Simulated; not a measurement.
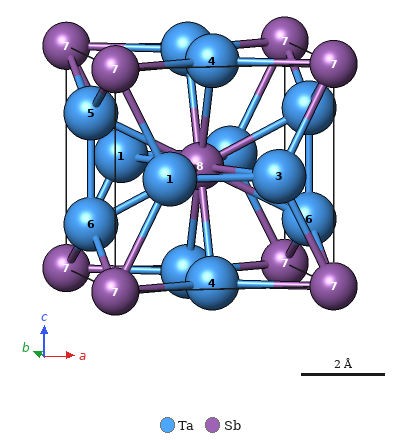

Fig. 1: The input geometry (ball-and-stick view of the cell of the calculation, seen slightly off an axis; atoms are numbered from 1 in the order of the input).

**Run report: Ta3Sb, single-point calculation**

- system: Ta3Sb (Pm-3n, 8 atoms in the cell)
- method: DFT, PBE, plane waves, PAW, no spin polarisation

The structure derives from an entry of the Crystallography Open Database. Figures and captions count atoms from 1; the log counts them from 0 in places.

**Output**
```
band count auto-derived: 66 (N_el = 108.0; filled up to band 54; 65 by the electrons, moments and atoms)
Engine: dft, aarch64-unknown-linux-gnu
Pseudopotentials: kind: paw
Pseudopotential: Ta, paw, valence charge 13, recommended cutoff 420 eV (normal), Ta.paw
Pseudopotential: Sb, paw, valence charge 15, recommended cutoff 420 eV (normal), Sb.paw
Functional definition: PBE
  parameter kappa = 0.804
  parameter beta = 0.06672455060314922
  exchange = pbe_x(kappa = kappa, mu = beta*pi^2/3)
  correlation = pbe_c(beta = beta)
Crystal: 8 atoms, lattice volume = 157.651 Å³
Basis set: ecut = 420 eV, 3071 PW (Γ), exchange–correlation on 80×80×80 points (8 copies of the dense FFT grid, shifted against one another)
Bands: 66, of which v1, the nominal top of the filled ones, is band 54 counted from 1 (53 counted from 0)
Symmetry: 48 space group operations
Space group: Pm-3n (ITA 223), of the structure as read, at distance tolerance 5.4e-5 Å
k-points: 10 of 64
Non-local potential: Ta, projectors of the file, l = 0: 3, l = 1: 2, l = 2: 2, l = 3: 1
Non-local potential: Sb, projectors of the file, l = 0: 2, l = 1: 2, l = 2: 2, l = 3: 2
PAW form: soft (Blöchl's): semilocal exchange-correlation on the pseudo side does not see the compensation charge
PAW one-centre angular grid: Ta, 590 points (default); XC on 64 Gauss nodes
PAW one-centre angular grid: Sb, 590 points (default); XC on 64 Gauss nodes
Initial density: superposition of atomic densities (neutral atoms: chi_scale 0, normalization atom), corrected by the library's trained network
Initial wavefunctions: pseudopotential atomic-orbital guess
Functional: x = pbe(κ = 0.804, μ = 0.2195149727645171), c = pbe(β = 0.06672455060314922)
SCF iter   1: F=—  HF=-72563.116350 eV  |F-HF|=—  |Δ(HF+E_count)|=         —  Δρ=4.58e-3  dr2=2.76e-2  ethr=1.77e-3  ⟨swp⟩=6.1  Hψ=2580  notcnv=0
preconditioner: auto → Kerker (q_TF=auto, 2.562 Å⁻¹)  [metal: Δε(μ)=0.137 eV  Ē_g=5.538 eV  σ=0.150 eV  W_gap=0.22  n_scr=32 (ndim 8)  ℏωp=18.7 eV  f_vac=0.000  D(μ)=3.57/eV (n_scr^D=26)]
SCF iter   2: F=—  HF=-72563.111414 eV  |F-HF|=—  |Δ(HF+E_count)|=   4.94e-3  Δρ=2.79e-3  dr2=1.09e-2  ethr=2.56e-5  ⟨swp⟩=1.2  Hψ=762  notcnv=0
SCF iter   3: F=—  HF=-72563.108445 eV  |F-HF|=—  |Δ(HF+E_count)|=   2.97e-3  Δρ=2.80e-4  dr2=9.24e-5  ethr=1.01e-5  ⟨swp⟩=2.0  Hψ=798  notcnv=0
SCF iter   4: F=—  HF=-72563.108421 eV  |F-HF|=—  |Δ(HF+E_count)|=   2.45e-5  Δρ=7.92e-5  dr2=8.53e-6  ethr=8.56e-8  ⟨swp⟩=2.1  Hψ=1153  notcnv=0
SCF iter   5: F=—  HF=-72563.108419 eV  |F-HF|=—  |Δ(HF+E_count)|=   1.92e-6  Δρ=1.58e-5  dr2=3.07e-7  ethr=7.89e-9  ⟨swp⟩=2.9  Hψ=1246  notcnv=0
SCF iter   6: F=-72563.108419 eV  HF=-72563.108419 eV  |F-HF|=4.53e-9  |Δ(HF+E_count)|=   6.57e-8  Δρ=4.62e-6  dr2=1.73e-8  ethr=9.26e-11  ⟨swp⟩=11.4  Hψ=4459  notcnv=0
SCF 1 converged in 6 iterations: F = -72563.108419 eV  dr2 = 1.73e-8
  greatest PAW one-centre occupation: 0.999 electrons in one spin orbital (limit 2), on the Ta atom at site 5 (counted from 0), in its partial waves of l = 0
SCF converged after 6 iterations
Free energy (F): -72563.108419 eV
Harris-Foulkes:  -72563.108419 eV  (|F-HF|=4.53e-9)
Internal energy: -72562.810224 eV  (E = F + TS)
E sigma→0 (E₀):  -72562.959321 eV
Entropy (-TS):   -0.298195 eV (-37.274 meV/atom)
Fermi energy:    17.309803 eV
--- Per-component energies (eV) ---
  E_band       = -905.244346
  E_kinetic    = 2603.508567
  E_local      = -6043.173690  (includes V_loc(G=0)·N_el)
  E_nonlocal   = 816.301919
  E_hartree    = 2405.804187
  E_xc         = -1585.203640
  E_vxc        = -1414.135620  (∫ρ·V_xc dr)
  E_paw        = -59537.286663  (= ΣΔE_a)
  E_vpaw       = -1679.354784  (= ΣTr[D̂ρ^β])
  E_aug_tail   = 0.000951  (compensation charges beyond the density's cutoff)
  E_ewald      = -11222.761854
  E_smearing   = -0.298195  (= −TS)
  E_closure    = 0.000000  (closes the sum)
  Σ components = -72563.108419   (vs F -72563.108419, Δ=0.00e0)
--- Forces (eV/Å), atoms counted from 1 ---
  atom   1  Ta     0.00000000    -0.00000000     0.00000000
  atom   2  Ta     0.00000000    -0.00000000     0.00000000
  atom   3  Ta     0.00000000     0.00000000     0.00000000
  atom   4  Ta    -0.00000000    -0.00000000    -0.00000000
  atom   5  Ta     0.00000000     0.00000000     0.00000000
  atom   6  Ta     0.00000000    -0.00000000     0.00000000
  atom   7  Sb     0.00000000    -0.00000000     0.00000000
  atom   8  Sb     0.00000000    -0.00000000    -0.00000000
  max |Σ_I F_I| component: 1.42e-17 eV/Å
--- Stress (GPa, compression-positive) ---
       -9.491082       0.000000      -0.000000
        0.000000      -9.491082       0.000000
        0.000000       0.000000      -9.491082
  P = ⅓ Tr σ = -9.4911 GPa (-94.911 kbar)
--- Band table (eV; the first three rows and the last of 10) ---
  k-point 0: bands = ["-50.5537", "-50.5323", "-50.5323", "-50.4401", "-50.4401", "-50.4401", "-17.6421", "-17.6421", "-17.5421", "-17.2231", "-17.2231", "-17.2231", "-16.9850", "-16.9850", "-16.9850", "-16.9785", "-16.9785", "-16.9785", "-16.9118", "-16.9118", "-16.9118", "-16.3197", "-16.3197", "-16.3197", "-12.0440", "-12.0440", "-12.0374", "-12.0374", "-12.0263", "-12.0263", "-12.0263", "-12.0257", "-12.0257", "-12.0257", "5.6432", "7.0377", "12.4459", "12.4459", "12.4459", "13.0154", "13.0154", "13.0154", "13.4099", "13.4099", "14.1394", "14.8219", "14.8219", "14.8219", "15.7176", "16.2671", "16.2671", "16.2671", "16.9298", "16.9298", "17.0815", "19.6430", "19.6430", "19.7150", "19.7150", "19.7150", "20.8778", "20.8778", "20.9760", "21.1401", "21.1401", "21.1401"]
  k-point 1: bands = ["-50.5482", "-50.5346", "-50.5212", "-50.4546", "-50.4402", "-50.4402", "-17.6358", "-17.6024", "-17.4213", "-17.2185", "-17.2185", "-17.1830", "-17.0182", "-17.0182", "-17.0129", "-16.9744", "-16.9391", "-16.9391", "-16.9226", "-16.9214", "-16.9214", "-16.5223", "-16.3202", "-16.3202", "-12.0430", "-12.0419", "-12.0380", "-12.0372", "-12.0288", "-12.0288", "-12.0263", "-12.0258", "-12.0258", "-12.0258", "5.9330", "6.9485", "11.8197", "11.9111", "12.5227", "12.5227", "13.1570", "13.1570", "13.8644", "14.2363", "14.8899", "14.9388", "14.9388", "15.0363", "15.8416", "16.1646", "16.1646", "16.2437", "16.8525", "16.8718", "18.0024", "18.4645", "19.4047", "19.4047", "19.6393", "19.8018", "20.2391", "20.2979", "20.4419", "20.5068", "20.5068", "20.7636"]
  k-point 2: bands = ["-50.5405", "-50.5405", "-50.4889", "-50.4889", "-50.4402", "-50.4402", "-17.6188", "-17.6188", "-17.2145", "-17.2145", "-17.0964", "-17.0964", "-17.0270", "-17.0270", "-16.9885", "-16.9885", "-16.9485", "-16.9485", "-16.9419", "-16.9419", "-16.9126", "-16.9126", "-16.3206", "-16.3206", "-12.0410", "-12.0410", "-12.0377", "-12.0377", "-12.0317", "-12.0317", "-12.0261", "-12.0261", "-12.0257", "-12.0257", "6.5500", "6.5500", "11.2851", "11.2851", "12.5581", "12.5581", "13.3982", "13.3982", "14.8232", "14.8232", "15.1480", "15.1480", "15.5651", "15.5651", "15.8222", "15.8222", "16.0946", "16.0946", "16.1374", "16.1374", "18.4905", "18.4905", "19.3950", "19.3950", "19.4215", "19.4215", "19.7081", "19.7081", "20.0649", "20.0649", "20.9250", "20.9250"]
  k-point 9: bands = ["-50.4900", "-50.4900", "-50.4900", "-50.4900", "-50.4900", "-50.4900", "-17.1753", "-17.1753", "-17.0803", "-17.0803", "-17.0803", "-17.0803", "-17.0803", "-17.0803", "-16.9566", "-16.9566", "-16.9566", "-16.9566", "-16.9319", "-16.9319", "-16.9319", "-16.9319", "-16.9319", "-16.9319", "-12.0370", "-12.0370", "-12.0370", "-12.0370", "-12.0315", "-12.0315", "-12.0315", "-12.0315", "-12.0315", "-12.0315", "7.0891", "7.0891", "12.1179", "12.1179", "12.1179", "12.1179", "12.1179", "12.1179", "15.4280", "15.4280", "15.4280", "15.4280", "15.4280", "15.4280", "16.9757", "16.9757", "16.9757", "16.9757", "16.9757", "16.9757", "17.0234", "17.0234", "17.0234", "17.0234", "19.7597", "19.7597", "19.7597", "19.7597", "19.7597", "19.7597", "20.3868", "20.3868"]
```

This output came from the following input.

**Input**
```yaml
crystal:
  lattice:
    - [5.4021407753, 0.0, 0.0]
    - [0.0, 5.4021407753, 0.0]
    - [0.0, 0.0, 5.4021407753]
  atoms:
    - { symbol: Ta, position: [0.25, 0.0, 0.5] }
    - { symbol: Ta, position: [0.5, 0.75, 0.0] }
    - { symbol: Ta, position: [0.75, 0.0, 0.5] }
    - { symbol: Ta, position: [0.5, 0.25, 0.0] }
    - { symbol: Ta, position: [0.0, 0.5, 0.75] }
    - { symbol: Ta, position: [0.0, 0.5, 0.25] }
    - { symbol: Sb, position: [0.0, 0.0, 0.0] }
    - { symbol: Sb, position: [0.5, 0.5, 0.5] }
basis:
  ecutwfc: 420
kpoints:
  mp_grid: { grid: [4, 4, 4] }
hamiltonian:
  xc: pbe
scf:
  occupations: { method: fermi_dirac, width: 0.15 }
output:
  forces: true
  stress: true
  eigenvalues: true
  write_density: true
  write_potential: true
  elf: true
  volumetric_format: npy
```

Launched with:
```bash
dft run input.yaml --threads 1 --pin off --max-ram 2560MiB --backend cpu --events-out ev --progress --plain --runs-dir out
```

**Key numbers**

| quantity | value |
| --- | --- |
| outcome | converged |
| space group (tolerance 0.01 Å) | Pm-3n (223) |
| electrons treated | 108 |
| free energy | −72563.1084 eV |
| Fermi energy | 17.310 eV |
| gap on the k-point mesh | none (metallic) |
| pressure | −9.49 GPa |
| largest force (length of the vector) | under 0.001 eV/Å |
| hardware | 1 thread of Arm Neoverse V2, 24 GiB of memory available, shared host |
| wall time | 7.5 s |
| peak memory | 0.41 GiB |

**Remarks**

Settings chosen away from the usual ones: volume x 1.06. These settings are looser than, or depart from, a standard set-up, so the numbers are not reference values for this system. Results for this metal are sensitive to the k-point mesh. Spin–orbit coupling is left out, which matters for Ta.
